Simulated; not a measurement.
# The crystal structure of IrF₄

IrF₄ in the orthorhombic space group Fdd2, with a = 9.233 Å, b = 9.683 Å and c = 5.731 Å. Cell and atoms were relaxed with r²SCAN.

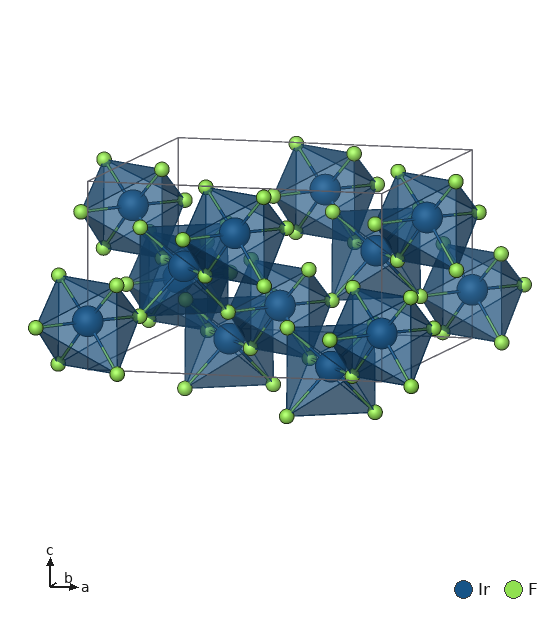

The Ir atoms sit inside the shaded polyhedra. Thin lines mark the conventional cell. Atoms beyond the cell are drawn where they complete the neighbours of those inside.

Each Ir has six F neighbours, two at 1.86 Å and four at 2.00–2.02 Å, at the corners of a distorted octahedron. The IrF₆ octahedra share corners with one another. The bonds link all atoms into one three-dimensional net.

With 8 formula units in a cell of 512.3 Å³ the density is 6.95 g/cm³. The run says nothing on whether this crystal structure is the stable one.

Cost of the run (cell relaxation, r2SCAN, spin-polarised, IrF4, 10 atoms, k-mesh 9×9×9, cutoff 500 eV): 18 min of wall time on 4 threads of Arm Neoverse N1, shared host.
